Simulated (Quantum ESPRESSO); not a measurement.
## EuNbO3 with and without spin polarisation

Wanted: the size of the moments of EuNbO3 in the parallel state.

Method: PBE with U = 3.6 eV on Eu f (atomic projectors); plane waves with SSSP 1.3 efficiency PBE potentials, no spin-orbit coupling, in Quantum ESPRESSO 7.5.

The database entry behind the starting cell lists a temperature of 500 K, so it need not match the best structure at ambient conditions.

### 1. Set-up

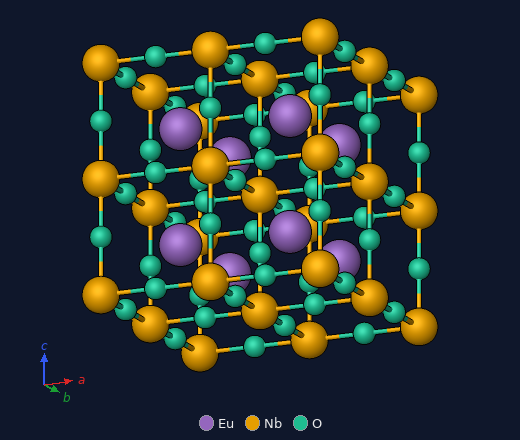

The cell as given, from a free direction (europium purple, niobium orange, oxygen teal). 2×2×2 cells are drawn. Some periodic images of atoms are drawn too.

The cell comes from the Crystallography Open Database.

### 2. Run 1 (ferro +)

The signs are those of the starting moments on the seeded atoms, the atoms that are given a moment.

Contents of pw.in:

```
&CONTROL
  calculation = 'scf'
  prefix = 'pwscf'
  outdir = './tmp'
  pseudo_dir = './pseudo'
  disk_io = 'nowf'
/
&SYSTEM
  ibrav = 0
  nat = 5
  ntyp = 3
  ecutwfc = 55
  ecutrho = 440
  nbnd = 37
  occupations = 'smearing'
  smearing = 'fd'
  degauss = 0.00073499
  nspin = 2
  starting_magnetization(1) = 0.4118
  starting_magnetization(2) = 0
  starting_magnetization(3) = 0
/
&ELECTRONS
  conv_thr = 1d-08
  electron_maxstep = 150
  mixing_beta = 0.3
/
ATOMIC_SPECIES
Eu    151.9640 Eu.paw.z_17.atompaw.wentzcovitch.v1.2.upf
Nb     92.9064 Nb.pbe-spn-kjpaw_psl.0.3.0.UPF
O      15.9990 O.pbe-n-kjpaw_psl.0.1.UPF
CELL_PARAMETERS bohr
   7.6109286587    0.0000000000    0.0000000000
   0.0000000000    7.6109286587    0.0000000000
   0.0000000000    0.0000000000    7.6109286587
ATOMIC_POSITIONS crystal
Eu      0.5000000000    0.5000000000    0.5000000000
Nb      0.0000000000    0.0000000000    0.0000000000
O       0.5000000000    0.0000000000    0.0000000000
O       0.0000000000    0.5000000000    0.0000000000
O       0.0000000000    0.0000000000    0.5000000000
K_POINTS automatic
6 6 6 0 0 0
HUBBARD {atomic}
U Eu-4f 3.6000
```

On the command line:

```sh
$ OMP_NUM_THREADS=1 mpirun -n 2 pw.x -nk 2 -in pw.in > pw.out
```

Log:

```text
Program PWSCF v.7.5 starts

     file Eu.paw.z_17.atompaw.wentzcovitch.v1.2.upf: wavefunction(s)  6S 0P 5D 0D 4F 0F renormalized
     file Nb.pbe-spn-kjpaw_psl.0.3.0.UPF: wavefunction(s)  4S 4P renormalized
     file O.pbe-n-kjpaw_psl.0.1.UPF: wavefunction(s)  2P renormalized
     Message from routine setup:
     using ibrav=0 with symmetry is DISCOURAGED, use correct ibrav instead

     K-points division:     npool     =       2
     Subspace diagonalization in iterative solution of the eigenvalue problem:

     G-vector sticks info
     --------------------
     sticks:   dense  smooth     PW     G-vecs:    dense   smooth      PW
     Sum        2025    1005    301                68699    24207    3959

     Using Slab Decomposition

     bravais-lattice index     =            0
     lattice parameter (alat)  =       7.6109  a.u.
     unit-cell volume          =     440.8724 (a.u.)^3
     number of atoms/cell      =            5
     number of atomic types    =            3
     number of electrons       =        48.00
     number of Kohn-Sham states=           37
     kinetic-energy cutoff     =      55.0000  Ry
     charge density cutoff     =     440.0000  Ry
     scf convergence threshold =      1.0E-08
     mixing beta               =       0.3000
     number of iterations used =            8  plain     mixing
     Exchange-correlation= SLA  PW   PBX  PBC
                           (   1   4   3   4   0   0   0)
     Hubbard projectors: atomic
     Hubbard parameters of DFT+U (Dudarev formulation) in eV:
     U(Eu-4f) =  3.6000

     Internal variables: lda_plus_u =T, lda_plus_u_kind = 0

     Internal variables: orbital_resolved =F, hub_pot_fix =F, apply_U = F

     celldm(1)=   7.610929  celldm(2)=   0.000000  celldm(3)=   0.000000
     celldm(4)=   0.000000  celldm(5)=   0.000000  celldm(6)=   0.000000

     crystal axes: (cart. coord. in units of alat)
               a(1) = (   1.000000   0.000000   0.000000 )
               a(2) = (   0.000000   1.000000   0.000000 )
               a(3) = (   0.000000   0.000000   1.000000 )

     reciprocal axes: (cart. coord. in units 2 pi/alat)
               b(1) = (  1.000000  0.000000  0.000000 )
               b(2) = (  0.000000  1.000000  0.000000 )
               b(3) = (  0.000000  0.000000  1.000000 )

     PseudoPot. # 1 for Eu read from file:
     Eu.paw.z_17.atompaw.wentzcovitch.v1.2.upf
     Pseudo is Projector augmented-wave + core cor, Zval = 17.0
     Generated using ATOMPAW code
     Shape of augmentation charge: BESSEL
     Using radial grid of 1109 points,  8 beta functions with:
                l(1) =   0
                l(2) =   0
                l(3) =   1
                l(4) =   1
                l(5) =   2
                l(6) =   2
                l(7) =   3
                l(8) =   3
     Q(r) pseudized with 0 coefficients

     PseudoPot. # 2 for Nb read from file:
     Nb.pbe-spn-kjpaw_psl.0.3.0.UPF
     Pseudo is Projector augmented-wave + core cor, Zval = 13.0
     Generated using "atomic" code by A. Dal Corso  v.5.0.99 svn rev. 10869
     Shape of augmentation charge: PSQ
     Using radial grid of 1227 points,  6 beta functions with:
                l(1) =   0
                l(2) =   0
                l(3) =   1
                l(4) =   1
                l(5) =   2
                l(6) =   2
     Q(r) pseudized with 0 coefficients

     PseudoPot. # 3 for O  read from file:
     O.pbe-n-kjpaw_psl.0.1.UPF
     Pseudo is Projector augmented-wave + core cor, Zval =  6.0
     Generated using "atomic" code by A. Dal Corso  v.5.0.99 svn rev. 10869
     Shape of augmentation charge: BESSEL
     Using radial grid of 1095 points,  4 beta functions with:
                l(1) =   0
                l(2) =   0
                l(3) =   1
                l(4) =   1
     Q(r) pseudized with 0 coefficients

     atomic species   valence    mass     pseudopotential
     Eu               17.00   151.96400     Eu( 1.00)
     Nb               13.00    92.90640     Nb( 1.00)
     O                 6.00    15.99900     O ( 1.00)

     Starting magnetic structure
     atomic species   magnetization
     Eu              0.412
     Nb              0.000
     O               0.000

     48 Sym. Ops., with inversion, found

   Cartesian axes

     site n.     atom                  positions (alat units)
         1        Eu     tau(   1) = (   0.5000000   0.5000000   0.5000000  )
         2        Nb     tau(   2) = (   0.0000000   0.0000000   0.0000000  )
         3        O      tau(   3) = (   0.5000000   0.0000000   0.0000000  )
         4        O      tau(   4) = (   0.0000000   0.5000000   0.0000000  )
         5        O      tau(   5) = (   0.0000000   0.0000000   0.5000000  )

     number of k points=    20  Fermi-Dirac smearing, width (Ry)=  0.0007
                       cart. coord. in units 2pi/alat
        k(    1) = (   0.0000000   0.0000000   0.0000000), wk =   0.0046296
        k(    2) = (   0.0000000   0.0000000   0.1666667), wk =   0.0277778
        k(    3) = (   0.0000000   0.0000000   0.3333333), wk =   0.0277778
        k(    4) = (   0.0000000   0.0000000  -0.5000000), wk =   0.0138889
        k(    5) = (   0.0000000   0.1666667   0.1666667), wk =   0.0555556
        [... 15 further k-points ...]

     Dense  grid:    68699 G-vectors     FFT dimensions: (  54,  54,  54)

     Smooth grid:    24207 G-vectors     FFT dimensions: (  36,  36,  36)

     Check: negative core charge=   -0.000001
     Generating pointlists ...
     new r_m :   0.2917 (alat units)  2.2200 (a.u.) for type    1
     new r_m :   0.2063 (alat units)  1.5698 (a.u.) for type    2
     new r_m :   0.2063 (alat units)  1.5698 (a.u.) for type    3

     Initial potential from superposition of free atoms

     starting charge      47.9932, renormalised to      48.0000

     STARTING HUBBARD OCCUPATIONS:

     =================== HUBBARD OCCUPATIONS ===================
     ------------------------ ATOM    1 ------------------------
     Tr[ns(  1)] (up, down, total) =   6.00000  0.00000  6.00000
     Atomic magnetic moment for atom   1 =   6.00000
     [... lines left out ...]
     Number of occupied Hubbard levels =    6.0000

     Atomic wfc used for Hubbard projectors are NOT orthogonalized

     Starting wfcs are   54 randomized atomic wfcs
     Checking if some PAW data can be deallocated...

     Self-consistent Calculation

     iteration #  1     ecut=    55.00 Ry     beta= 0.30
     Davidson diagonalization with overlap
     ethr =  1.00E-02,  avg # of iterations =  2.0

     =================== HUBBARD OCCUPATIONS ===================
     ------------------------ ATOM    1 ------------------------
     Tr[ns(  1)] (up, down, total) =   7.00088  0.32381  7.32469
     Atomic magnetic moment for atom   1 =   6.67706
     [... lines left out ...]
     Number of occupied Hubbard levels =    7.3247

     total energy              =   -1101.63367684 Ry
     estimated scf accuracy    <       2.54163997 Ry

     total magnetization       =     7.04 Bohr mag/cell
     absolute magnetization    =     7.18 Bohr mag/cell

     iteration #  2     ecut=    55.00 Ry     beta= 0.30
     Davidson diagonalization with overlap
     ethr =  5.30E-03,  avg # of iterations =  2.3

     total energy              =   -1102.15753490 Ry
     estimated scf accuracy    <       0.47419343 Ry

     total magnetization       =     6.50 Bohr mag/cell
     absolute magnetization    =     6.66 Bohr mag/cell

     iteration #  3     ecut=    55.00 Ry     beta= 0.30
     Davidson diagonalization with overlap
     ethr =  9.88E-04,  avg # of iterations =  1.9

     total energy              =   -1102.32709560 Ry
     estimated scf accuracy    <       0.15662571 Ry

     total magnetization       =     7.16 Bohr mag/cell
     absolute magnetization    =     7.34 Bohr mag/cell

     [... further iterations left out ...]

     iteration # 20     ecut=    55.00 Ry     beta= 0.30
     Davidson diagonalization with overlap
     ethr =  1.08E-09,  avg # of iterations =  2.5

     total energy              =   -1102.36993280 Ry
     estimated scf accuracy    <       0.00000005 Ry

     total magnetization       =     6.97 Bohr mag/cell
     absolute magnetization    =     7.07 Bohr mag/cell

     iteration # 21     ecut=    55.00 Ry     beta= 0.30
     Davidson diagonalization with overlap
     ethr =  1.09E-10,  avg # of iterations =  5.3

     total energy              =   -1102.36993302 Ry
     estimated scf accuracy    <       0.00000020 Ry

     total magnetization       =     6.96 Bohr mag/cell
     absolute magnetization    =     7.07 Bohr mag/cell

     iteration # 22     ecut=    55.00 Ry     beta= 0.30
     Davidson diagonalization with overlap
     ethr =  1.09E-10,  avg # of iterations =  2.4

     total energy              =   -1102.36993299 Ry
     estimated scf accuracy    <       0.00000006 Ry

     total magnetization       =     6.96 Bohr mag/cell
     absolute magnetization    =     7.07 Bohr mag/cell

     iteration # 23     ecut=    55.00 Ry     beta= 0.30
     Davidson diagonalization with overlap
     ethr =  1.09E-10,  avg # of iterations =  2.4

     Magnetic moment per site  (integrated on atomic sphere of radius R)
     atom   1 (R=0.292)  charge= 14.4236  magn=  6.8218
     atom   2 (R=0.206)  charge=  8.2091  magn= -0.0090
     atom   3 (R=0.206)  charge=  5.5734  magn= -0.0128
     atom   4 (R=0.206)  charge=  5.5734  magn= -0.0128
     atom   5 (R=0.206)  charge=  5.5734  magn= -0.0128

     End of self-consistent calculation

     =================== HUBBARD OCCUPATIONS ===================
     ------------------------ ATOM    1 ------------------------
     Tr[ns(  1)] (up, down, total) =   6.92679  0.02357  6.95036
     Atomic magnetic moment for atom   1 =   6.90322
     [... lines left out ...]
     Number of occupied Hubbard levels =    6.9504

     [... lines left out ...]
     the Fermi energy is    15.1582 ev

!    total energy              =   -1102.36993301 Ry
     total all-electron energy =     -8734.617586 Ry
     estimated scf accuracy    <          7.8E-10 Ry
     smearing contrib. (-TS)   =      -0.00006276 Ry
     internal energy E=F+TS    =   -1102.36987025 Ry

     The total energy is F=E-TS. E is the sum of the following terms:
     one-electron contribution =     -93.20165499 Ry
     hartree contribution      =      84.28428008 Ry
     xc contribution           =     -72.90464569 Ry
     ewald contribution        =    -326.84450617 Ry
     Hubbard energy            =       0.01260809 Ry
     one-center paw contrib.   =    -693.71595157 Ry

     total magnetization       =     6.96 Bohr mag/cell
     absolute magnetization    =     7.07 Bohr mag/cell

     convergence has been achieved in  23 iterations

=------------------------------------------------------------------------------=
   JOB DONE.
=------------------------------------------------------------------------------=
```

Run time: 2.1 min. Hardware: 2 MPI ranks of Arm Neoverse V2, shared host; peak memory 0.91 GiB; 4.2 min of CPU time.

Spin moment in the atom's sphere by atom:

```csv
atom,spin moment in the atom's sphere (μB)
Eu1,6.82
Nb2,-0.01
O3,-0.01
O4,-0.01
O5,-0.01
```

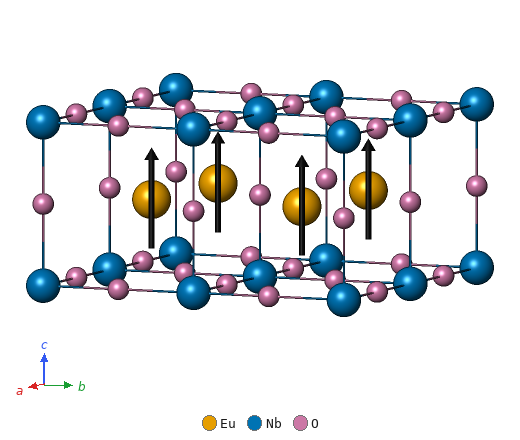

Spin moment in the atom's sphere as arrows, the longest 6.82 μB. Up and down stand for the sign. Arrows give size and sign along the axis of quantisation, drawn up and down the page. 2×2×1 cells are drawn. Some periodic images of atoms are drawn too.

Numbers from this step:

```
smearing term TS       : 8.54e-4 eV
magnetization          : 6.965 μB
absolute magnetization : 7.071 μB
final state            : ferromagnetic
```

### 3. Run 2, typed as no spin polarisation

pw.in, as its differences from that of step 2:

```diff
@@ -13,3 +13,3 @@
   ecutrho = 440
-  nbnd = 37
+  nbnd = 33
   occupations = 'smearing'
@@ -17,6 +17,2 @@
   degauss = 0.00073499
-  nspin = 2
-  starting_magnetization(1) = 0.4118
-  starting_magnetization(2) = 0
-  starting_magnetization(3) = 0
 /
```

Log:

```text
[banner, memory and clock lines left out]
Program PWSCF v.7.5 starts

     file Eu.paw.z_17.atompaw.wentzcovitch.v1.2.upf: wavefunction(s)  6S 0P 5D 0D 4F 0F renormalized
     file Nb.pbe-spn-kjpaw_psl.0.3.0.UPF: wavefunction(s)  4S 4P renormalized
     file O.pbe-n-kjpaw_psl.0.1.UPF: wavefunction(s)  2P renormalized
     Message from routine setup:
     using ibrav=0 with symmetry is DISCOURAGED, use correct ibrav instead

     bravais-lattice index     =            0
     lattice parameter (alat)  =       7.6109  a.u.
     unit-cell volume          =     440.8724 (a.u.)^3
     number of atoms/cell      =            5
     number of atomic types    =            3
     number of electrons       =        48.00
     number of Kohn-Sham states=           33
     kinetic-energy cutoff     =      55.0000  Ry
     charge density cutoff     =     440.0000  Ry
     scf convergence threshold =      1.0E-08
     mixing beta               =       0.3000
     number of iterations used =            8  plain     mixing
     Exchange-correlation= SLA  PW   PBX  PBC
                           (   1   4   3   4   0   0   0)
     Hubbard projectors: atomic
     Hubbard parameters of DFT+U (Dudarev formulation) in eV:
     U(Eu-4f) =  3.6000

     Internal variables: lda_plus_u =T, lda_plus_u_kind = 0

     Internal variables: orbital_resolved =F, hub_pot_fix =F, apply_U = F

     celldm(1)=   7.610929  celldm(2)=   0.000000  celldm(3)=   0.000000
     celldm(4)=   0.000000  celldm(5)=   0.000000  celldm(6)=   0.000000

     crystal axes: (cart. coord. in units of alat)
               a(1) = (   1.000000   0.000000   0.000000 )
               a(2) = (   0.000000   1.000000   0.000000 )
               a(3) = (   0.000000   0.000000   1.000000 )

     reciprocal axes: (cart. coord. in units 2 pi/alat)
               b(1) = (  1.000000  0.000000  0.000000 )
               b(2) = (  0.000000  1.000000  0.000000 )
               b(3) = (  0.000000  0.000000  1.000000 )

     PseudoPot. # 1 for Eu read from file:
     Eu.paw.z_17.atompaw.wentzcovitch.v1.2.upf
     Pseudo is Projector augmented-wave + core cor, Zval = 17.0

     PseudoPot. # 2 for Nb read from file:
     Nb.pbe-spn-kjpaw_psl.0.3.0.UPF
     Pseudo is Projector augmented-wave + core cor, Zval = 13.0

     PseudoPot. # 3 for O  read from file:
     O.pbe-n-kjpaw_psl.0.1.UPF
     Pseudo is Projector augmented-wave + core cor, Zval =  6.0

     atomic species   valence    mass     pseudopotential
     Eu               17.00   151.96400     Eu( 1.00)
     Nb               13.00    92.90640     Nb( 1.00)
     O                 6.00    15.99900     O ( 1.00)

     48 Sym. Ops., with inversion, found

   Cartesian axes

     site n.     atom                  positions (alat units)
         1        Eu     tau(   1) = (   0.5000000   0.5000000   0.5000000  )
         2        Nb     tau(   2) = (   0.0000000   0.0000000   0.0000000  )
         3        O      tau(   3) = (   0.5000000   0.0000000   0.0000000  )
         4        O      tau(   4) = (   0.0000000   0.5000000   0.0000000  )
         5        O      tau(   5) = (   0.0000000   0.0000000   0.5000000  )

     number of k points=    20  Fermi-Dirac smearing, width (Ry)=  0.0007
                       cart. coord. in units 2pi/alat
        k(    1) = (   0.0000000   0.0000000   0.0000000), wk =   0.0092593
        k(    2) = (   0.0000000   0.0000000   0.1666667), wk =   0.0555556
        k(    3) = (   0.0000000   0.0000000   0.3333333), wk =   0.0555556
        k(    4) = (   0.0000000   0.0000000  -0.5000000), wk =   0.0277778
        k(    5) = (   0.0000000   0.1666667   0.1666667), wk =   0.1111111
        [... 15 further k-points ...]

     Dense  grid:    68699 G-vectors     FFT dimensions: (  54,  54,  54)

     Smooth grid:    24207 G-vectors     FFT dimensions: (  36,  36,  36)

     Check: negative core charge=   -0.000001

     Initial potential from superposition of free atoms

     starting charge      47.9932, renormalised to      48.0000

     STARTING HUBBARD OCCUPATIONS:

     =================== HUBBARD OCCUPATIONS ===================
     ------------------------ ATOM    1 ------------------------
     Tr[ns(  1)] =   6.00000
     [... lines left out ...]
     Number of occupied Hubbard levels =    6.0000

     Atomic wfc used for Hubbard projectors are NOT orthogonalized

     Starting wfcs are   54 randomized atomic wfcs
     Checking if some PAW data can be deallocated...

     Self-consistent Calculation

     iteration #  1     ecut=    55.00 Ry     beta= 0.30
     Davidson diagonalization with overlap
     ethr =  1.00E-02,  avg # of iterations =  2.0

     =================== HUBBARD OCCUPATIONS ===================
     ------------------------ ATOM    1 ------------------------
     Tr[ns(  1)] =   8.03969
     [... lines left out ...]
     Number of occupied Hubbard levels =    8.0397

     total energy              =   -1100.29407059 Ry
     estimated scf accuracy    <       3.40640519 Ry

     iteration #  2     ecut=    55.00 Ry     beta= 0.30
     Davidson diagonalization with overlap
     ethr =  7.10E-03,  avg # of iterations =  2.9

     total energy              =   -1099.38906744 Ry
     estimated scf accuracy    <      31.89785828 Ry

     [... further iterations left out ...]

     iteration # 23     ecut=    55.00 Ry     beta= 0.30
     Davidson diagonalization with overlap
     ethr =  3.58E-10,  avg # of iterations =  1.1

     total energy              =   -1101.71793826 Ry
     estimated scf accuracy    <       0.00000002 Ry

     iteration # 24     ecut=    55.00 Ry     beta= 0.30
     Davidson diagonalization with overlap
     ethr =  4.76E-11,  avg # of iterations =  2.7

     End of self-consistent calculation

     =================== HUBBARD OCCUPATIONS ===================
     ------------------------ ATOM    1 ------------------------
     Tr[ns(  1)] =   6.90112
     [... lines left out ...]
     Number of occupied Hubbard levels =    6.9011
     [... lines left out ...]
     the Fermi energy is    15.2475 ev

!    total energy              =   -1101.71793825 Ry
     total all-electron energy =     -8733.965592 Ry
     estimated scf accuracy    <          8.0E-09 Ry
     smearing contrib. (-TS)   =      -0.00049006 Ry
     internal energy E=F+TS    =   -1101.71744819 Ry

     The total energy is F=E-TS. E is the sum of the following terms:
     one-electron contribution =     -92.45657500 Ry
     hartree contribution      =      83.72299993 Ry
     xc contribution           =     -71.77986606 Ry
     ewald contribution        =    -326.84450617 Ry
     Hubbard energy            =       0.13129577 Ry
     one-center paw contrib.   =    -694.49079666 Ry

     convergence has been achieved in  24 iterations
```

Elapsed: 66 s, on 2 MPI ranks; peak memory 0.84 GiB.

Numbers from this step:

* smearing term TS: 0.006668 eV
* final state: non-magnetic (no spin polarisation)

### 4. Ranking

An order is kept where moments of 0.15 μB or more survive with the typed signs; meshes match where a doubled cell samples the same k points as the first cell.

Orders:

```csv
start,final state,typed order kept,energy over the lowest (meV a seeded atom),largest site moment (μB),net moment (μB a cell of the first run),mesh matched,CPU time (s)
ferro +,ferromagnetic,yes,0,6.822,6.965,yes,252.9
no spin polarisation,non-magnetic,-,8871,0,0,yes,131.3
```

(Part 1 of 2 ends here.)

[Logs and program files are shortened in this print: banners, set-up blocks, solver, clock and traceback lines can be left out without a mark of their own.]

[Logs are printed without paths, hosts, clocks, repeated set-up lines and the standing remarks that a program may print on its own settings, such as how far it seeks lower states.]

[Hosts, paths, dates, database ids (printed as entryN), source tags and the programs' standing remarks are cut or masked in the printed files.]

[Where a cell is said to come from a database of computed structures, the database is the Materials Project.]
